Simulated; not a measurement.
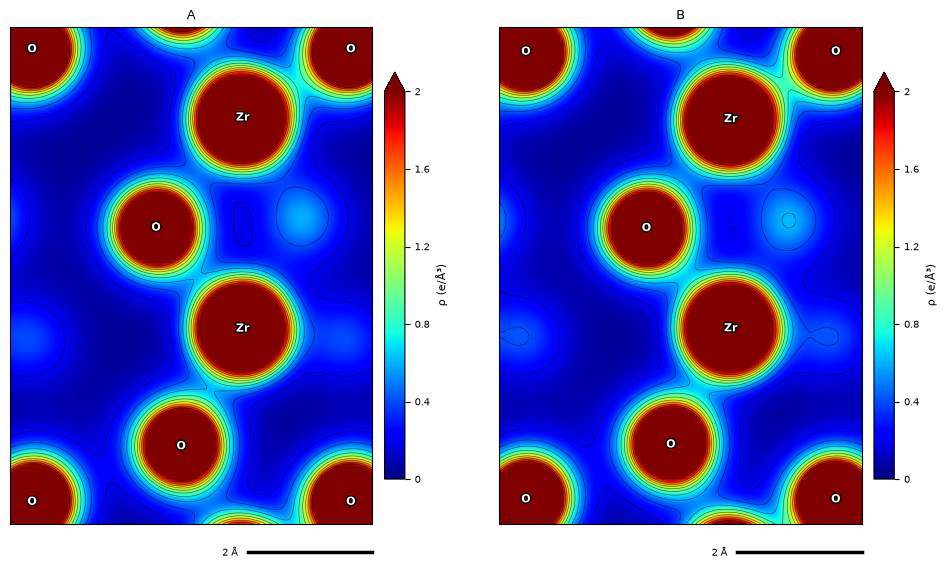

ZrO₂. The valence pseudo-density of two cells that differ in size and shape, on the (101̄) plane of each (indices in the axes of the calculation cell), at one length scale and on one colour scale: A has 11.1 Å³ an atom and B 10.6.

Computed with DFT LDA, scalar-relativistic, plane waves, PAW.

Core electrons are frozen (PAW), and the valence fields are smoothed inside the atomic spheres.

The larger cell:

```cif
data_structure
_symmetry_space_group_name_H-M 'P 1'
_symmetry_Int_Tables_number 1
_cell_length_a 5.3050
_cell_length_b 5.1031
_cell_length_c 4.9357
_cell_angle_alpha 90.000
_cell_angle_beta 90.000
_cell_angle_gamma 90.000
_cell_volume 133.62
loop_
_atom_site_label
_atom_site_type_symbol
_atom_site_fract_x
_atom_site_fract_y
_atom_site_fract_z
_atom_site_occupancy
Zr1 Zr 0.96859 0.73230 0.75345 1
Zr2 Zr 0.03141 0.26770 0.25345 1
Zr3 Zr 0.46859 0.26770 0.75345 1
Zr4 Zr 0.53141 0.73230 0.25345 1
O1 O 0.63198 0.92830 0.89020 1
O2 O 0.36802 0.07170 0.39020 1
O3 O 0.13198 0.07170 0.89020 1
O4 O 0.86802 0.92830 0.39020 1
O5 O 0.76593 0.46059 0.00034 1
O6 O 0.23407 0.53941 0.50034 1
O7 O 0.26593 0.53941 0.00034 1
O8 O 0.73407 0.46059 0.50034 1
```

The smaller cell: a = 5.157 Å, b = 4.961 Å, c = 4.976 Å, α = 90.00°, β = 90.00°, γ = 90.00°.

> What does the compression do to the bonding and the properties?

From the larger cell to the smaller, Zr–O goes from 2.05 to 2.00 Å, and the density at its midpoint from 0.77 to 0.86 e/Å³; the pressure goes from −4.3 to 9 GPa; the Kohn–Sham gap goes from 3.8 eV to 4.0 eV.

PAW datasets: the set soft_1.

Time and hardware: two timed runs behind this (LDA single point; inputs of 12 atoms) took 6.8 s of wall time each, on 4 threads of AMD EPYC 9R45 (Zen 5). Launch command: `dft run input.yaml --threads 4 --pin off --max-ram 8192MiB --backend cpu --events-out ev --progress --plain --runs-dir out`. The hosts were shared with other jobs. The program was a development build.
